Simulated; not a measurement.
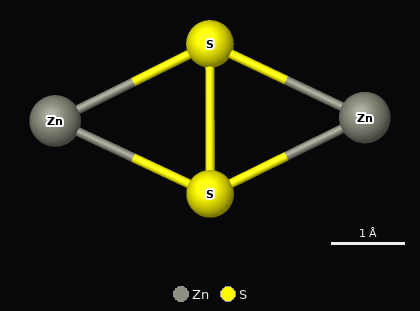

The starting structure (ball-and-stick view, seen at a tilt). Sticks mark near contacts.

**Run report: Zn2S2 (charge +1), geometry relaxation**

System: Zn2S2, charge +1, multiplicity 2.
Method: UKS r2SCAN-D4/def2-SVP.

The geometry: GFN1-xTB start.

**Log**
```
Functional definition: r2SCAN
  name "r2SCAN"
  cite "Furness, Kaplan, Ning, Perdew & Sun, J. Phys. Chem. Lett. 11, 8208 (2020) doi:10.1021/acs.jpclett.0c02405"
  cite "Furness, Kaplan, Ning, Perdew & Sun, J. Phys. Chem. Lett. 11, 9248 (2020) doi:10.1021/acs.jpclett.0c03077"
  parent r2scan
  parameter k0 = 0.174
  parameter k1 = 0.065
  parameter a1 = 4.9479
  exchange = r2scan_x(k0 = k0, k1 = k1, a1 = a1)
  correlation = r2scan_c
these checks for a lower state are left out or cut short: stability, starts, cluster_reference, orbital_swaps, neighbouring_geometries, increment
1126 factors; their error is unknown
mean field evaluation 1: about -118459.6817 eV, gradient 5.1e1 eV
mean field evaluation 2: about -118367.5787 eV, gradient 1.2e2 eV
mean field evaluation 4: about -118479.3619 eV, gradient 7.8e0 eV
mean field evaluation 8: about -118479.7268 eV, gradient 9.9e-1 eV
mean field evaluation 16: about -118479.6447 eV, gradient 2.1e-4 eV
mean field evaluation 32: about -118479.6963 eV, gradient 1.2e-5 eV
mean field -118479.69634246 eV, -4354.0485321627 hartree, gradient 2.7e-6 eV, S^2 1.132946; 0 other end points of the search recorded, 0 dependent functions left out
the calculation of the forces begins
reference -118479.69636785 eV, -4354.0485330960 hartree; 46, 45 occupied and 52, 53 virtual orbitals, 1126 factors
relax step   1: F+E_penalty+E_count = -118479.72768888 eV  Δ(F+E_penalty+E_count) = +0.000e0 eV  max|allowed force component| = 1.101e0 eV/Å  Δτ_max = 0.0000 Å  (57 SCF iters, accepted)
these checks for a lower state are left out or cut short: stability, starts, cluster_reference, orbital_swaps, neighbouring_geometries, increment
1126 factors; their error is unknown
mean field -118479.84384005 eV, -4354.0539525994 hartree, gradient 2.2e-6 eV, S^2 1.152529; 0 other end points of the search recorded, 0 dependent functions left out
the calculation of the forces begins
reference -118479.84386538 eV, -4354.0539535303 hartree; 46, 45 occupied and 52, 53 virtual orbitals, 1126 factors
relax step   2: F+E_penalty+E_count = -118479.87500413 eV  Δ(F+E_penalty+E_count) = -1.473e-1 eV  max|allowed force component| = 4.716e-1 eV/Å  Δτ_max = 0.0799 Å  (23 SCF iters, accepted)
these checks for a lower state are left out or cut short: stability, starts, cluster_reference, orbital_swaps, neighbouring_geometries, increment
1126 factors; their error is unknown
mean field -118479.71345015 eV, -4354.0491608589 hartree, gradient 4.3e-6 eV, S^2 1.178211; 0 other end points of the search recorded, 0 dependent functions left out
the calculation of the forces begins
reference -118479.71347579 eV, -4354.0491618012 hartree; 46, 45 occupied and 52, 53 virtual orbitals, 1126 factors
relax step   3: F+E_penalty+E_count = -118479.74450751 eV  Δ(F+E_penalty+E_count) = +1.305e-1 eV  max|allowed force component| = 1.427e0 eV/Å  Δτ_max = 0.0813 Å  (27 SCF iters, rejected (line search))
these checks for a lower state are left out or cut short: stability, starts, cluster_reference, orbital_swaps, neighbouring_geometries, increment
1126 factors; their error is unknown
mean field -118479.87601962 eV, -4354.0551351766 hartree, gradient 2.9e-6 eV, S^2 1.165572; 0 other end points of the search recorded, 0 dependent functions left out
the calculation of the forces begins
reference -118479.87604492 eV, -4354.0551361066 hartree; 46, 45 occupied and 52, 53 virtual orbitals, 1126 factors
relax step   4: F+E_penalty+E_count = -118479.90708690 eV  Δ(F+E_penalty+E_count) = -3.208e-2 eV  max|allowed force component| = 2.029e-1 eV/Å  Δτ_max = 0.0391 Å  (25 SCF iters, accepted)
these checks for a lower state are left out or cut short: stability, starts, cluster_reference, orbital_swaps, neighbouring_geometries, increment
1126 factors; their error is unknown
mean field -118479.88422016 eV, -4354.0554365410 hartree, gradient 2.6e-6 eV, S^2 1.179809; 0 other end points of the search recorded, 0 dependent functions left out
the calculation of the forces begins
reference -118479.88424541 eV, -4354.0554374688 hartree; 46, 45 occupied and 52, 53 virtual orbitals, 1126 factors
relax step   5: F+E_penalty+E_count = -118479.91519377 eV  Δ(F+E_penalty+E_count) = -8.107e-3 eV  max|allowed force component| = 1.732e-2 eV/Å  Δτ_max = 0.0375 Å  (25 SCF iters, accepted)
these checks for a lower state are left out or cut short: stability, starts, cluster_reference, orbital_swaps, neighbouring_geometries, increment
1126 factors; their error is unknown
mean field evaluation 64: about -118479.9689 eV, gradient 1.2e-2 eV
mean field -118479.87940993 eV, -4354.0552597682 hartree, gradient 2.5e-6 eV, S^2 1.177832; 0 other end points of the search recorded, 0 dependent functions left out
the calculation of the forces begins
reference -118479.87943519 eV, -4354.0552606965 hartree; 46, 45 occupied and 52, 53 virtual orbitals, 1126 factors
relax step   6: F+E_penalty+E_count = -118479.91038334 eV  Δ(F+E_penalty+E_count) = +4.810e-3 eV  max|allowed force component| = 1.066e-1 eV/Å  Δτ_max = 0.0200 Å  (24 SCF iters, rejected (line search))
relax step   7: F+E_penalty+E_count = -118479.91519377 eV  Δ(F+E_penalty+E_count) = +0.000e0 eV  max|allowed force component| = 1.732e-2 eV/Å  Δτ_max = 0.0000 Å  (25 SCF iters, accepted)
```

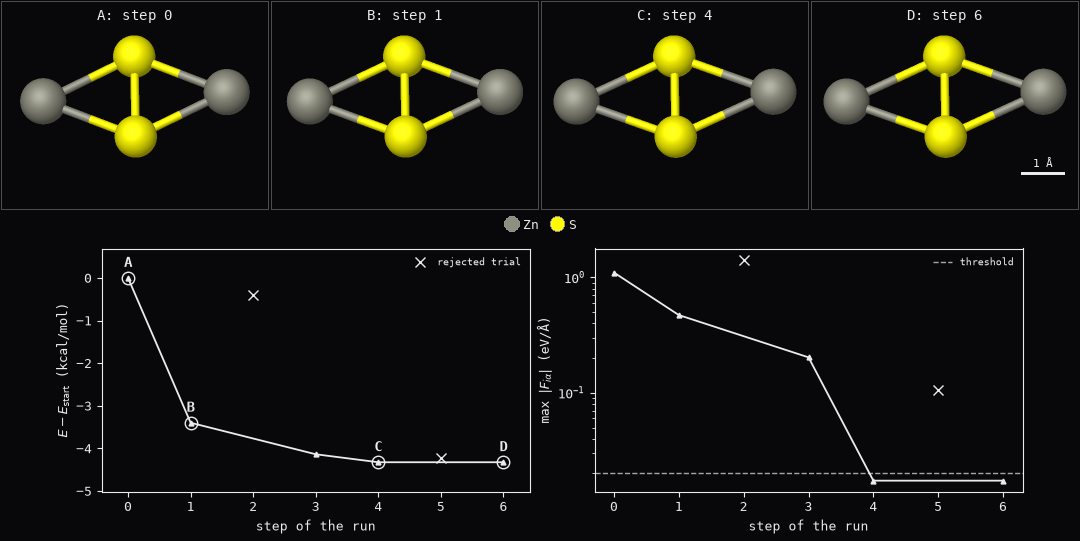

Frames of the relaxation (ball-and-stick view, seen at a tilt) above the curves, on which the letters mark them (the first geometry is step 0 here and step 1 in the log).

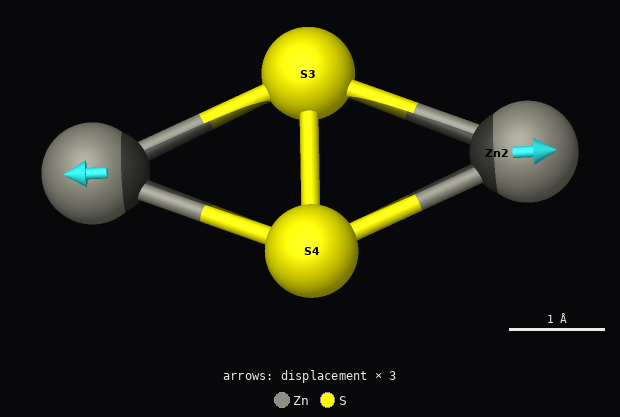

Start (faint) and end (solid) with the displacements as teal arrows, magnified 3 times (ball-and-stick view, seen at a tilt). The two geometries are laid on each other by the best rigid fit. The largest moves after the best rigid fit, 0.16 Å, are those of Zn1 and Zn2. S stays in place. Distances before and after: Zn1–S3 2.382 → 2.523 Å, S3–S4 2.075 → 2.081 Å. Among the angles that change: Zn1–S3–Zn2 128.1° → 131.2°, S3–Zn1–S4 51.7° → 48.7°, Zn1–S4–Zn2 128.5° → 131.4°. After 6 geometry steps the energy has fallen by 4.32 kcal/mol. Largest force component: 1.1 eV/Å at the start, 0.017 eV/Å at the end. The line search rejected the trial steps at points 2, 5 (counted from 0) and went back. (Atoms are counted from 1 in the order of the input.)

```
Total energy: -118479.91521902 eV, -4354.0565757281 hartree
Atom 0 at    -0.907997     0.872939     1.921614 Å, force     0.007322    -0.008618    -0.017324 eV/Å
Atom 1 at     0.910102    -0.871594    -1.922216 Å, force    -0.009057     0.006195     0.016441 eV/Å
Atom 2 at    -0.672722    -0.794015     0.042940 Å, force     0.012898     0.014808    -0.000910 eV/Å
Atom 3 at     0.670617     0.792670    -0.042327 Å, force    -0.011163    -0.012386     0.001792 eV/Å
Dipole moment:    -0.000317     0.001239     0.001886 e Å
Checks for a lower state left out: stability, starts, cluster_reference, orbital_swaps, neighbouring_geometries, increment
```

**Trajectory as extended XYZ (Å, eV, eV/Å), 7 frames, from step=1 to step=7**
```
4
Properties=species:S:1:pos:R:3:forces:R:3 step=1 energy=-118479.72769
Zn   -0.8463    0.8153    1.7912   -0.5181   0.4932   1.0917
Zn    0.8488   -0.8105   -1.7919    0.5148  -0.5073  -1.1011
S    -0.6712   -0.7933    0.0433   -0.3629  -0.4294   0.0222
S     0.6688    0.7885   -0.0426    0.3661   0.4435  -0.0127
4
Properties=species:S:1:pos:R:3:forces:R:3 step=2 energy=-118479.87500
Zn   -0.8778    0.8452    1.8579   -0.2218   0.2098   0.4665
Zn    0.8803   -0.8412   -1.8586    0.2197  -0.2188  -0.4716
S    -0.6714   -0.7932    0.0432   -0.1706  -0.2016   0.0103
S     0.6689    0.7891   -0.0425    0.1727   0.2106  -0.0052
4
Properties=species:S:1:pos:R:3:forces:R:3 step=3 energy=-118479.74451 accepted=F
Zn   -0.8853    0.8519    1.8825   -0.0592   0.0543   0.1150
Zn    0.8936   -0.8550   -1.8785    0.0529  -0.0550  -0.1236
S    -0.7259   -0.8509    0.0439    1.2123   1.4274  -0.0737
S     0.7176    0.8539   -0.0479   -1.2061  -1.4267   0.0822
4
Properties=species:S:1:pos:R:3:forces:R:3 step=4 energy=-118479.90709
Zn   -0.8931    0.8596    1.8903   -0.0958   0.0893   0.2004
Zn    0.8956   -0.8565   -1.8911    0.0938  -0.0952  -0.2029
S    -0.6740   -0.7960    0.0433   -0.0057  -0.0067   0.0000
S     0.6716    0.7929   -0.0425    0.0077   0.0125   0.0025
4
Properties=species:S:1:pos:R:3:forces:R:3 step=5 energy=-118479.91519
Zn   -0.9080    0.8729    1.9216    0.0073  -0.0086  -0.0173
Zn    0.9101   -0.8716   -1.9222   -0.0091   0.0062   0.0164
S    -0.6727   -0.7940    0.0429    0.0129   0.0148  -0.0009
S     0.6706    0.7927   -0.0423   -0.0112  -0.0124   0.0018
4
Properties=species:S:1:pos:R:3:forces:R:3 step=6 energy=-118479.91038 accepted=F
Zn   -0.9001    0.8653    1.9049   -0.0461   0.0424   0.0954
Zn    0.9180   -0.8792   -1.9389   -0.0515   0.0473   0.1066
S    -0.6806   -0.7864    0.0597    0.0547  -0.0378  -0.1013
S     0.6627    0.8003   -0.0256    0.0428  -0.0519  -0.1006
4
Properties=species:S:1:pos:R:3:forces:R:3 step=7 energy=-118479.91519
Zn   -0.9080    0.8729    1.9216    0.0073  -0.0086  -0.0173
Zn    0.9101   -0.8716   -1.9222   -0.0091   0.0062   0.0164
S    -0.6727   -0.7940    0.0429    0.0129   0.0148  -0.0009
S     0.6706    0.7927   -0.0423   -0.0112  -0.0124   0.0018
```

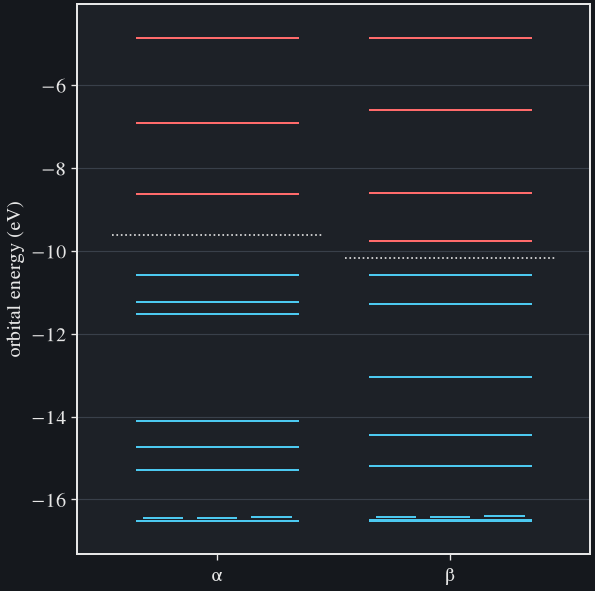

Orbital energies near the frontier for α and β spins; the dotted line parts filled from empty levels, and levels within 0.02 eV of each other stand side by side. α: highest filled −10.59 eV, lowest empty −8.63 eV, 1.96 eV apart; β: highest filled −10.59 eV, lowest empty −9.76 eV, 0.83 eV apart.

The run was set up as follows.

**The input**
```yaml
crystal:
  periodic: [false, false, false]
  atoms:
    - {symbol: Zn, position_ang: [-0.846320, 0.815310, 1.791180]}
    - {symbol: Zn, position_ang: [0.848770, -0.810490, -1.791910]}
    - {symbol: S, position_ang: [-0.671230, -0.793320, 0.043340]}
    - {symbol: S, position_ang: [0.668780, 0.788500, -0.042600]}
basis:
  gaussian: {orbitals: def2-SVP}
total_charge: 1
magnetization: {spin_polarized: true, initial_magnetization: 1}
hamiltonian: {xc: r2scan, dispersion: d4}
scf: {lower_state_search: "off"}
output: {orbitals: {seedname: orbitals}}
relax: {f_tol: 0.02, max_steps: 100}
```

Command:
```bash
dft run in.yaml --threads 4 --pin off --events-out ev --progress --plain --max-ram 4787MiB
```

**Summary**

```json
{"quantity": "outcome", "value": "converged"}
{"quantity": "total energy", "value": "−118479.9152 eV"}
{"quantity": "mean-field energy", "value": "−118479.8842 eV"}
{"quantity": "dispersion energy", "value": "−0.0310 eV"}
{"quantity": "⟨S²⟩", "value": "1.180"}
{"quantity": "HOMO (either spin)", "value": "−10.59 eV"}
{"quantity": "LUMO (either spin)", "value": "−9.76 eV"}
{"quantity": "largest force (length of the vector) at the end", "value": "0.021 eV/Å"}
{"quantity": "hardware", "value": "4 threads of Arm Neoverse V1, 23 GiB of memory available, shared host"}
{"quantity": "wall time", "value": "20 s (CPU time 73 s)"}
{"quantity": "peak memory", "value": "0.22 GiB"}
```

**Remarks**

⟨S²⟩ is 1.18 against 0.75 for a pure state: the solution is spin-contaminated.
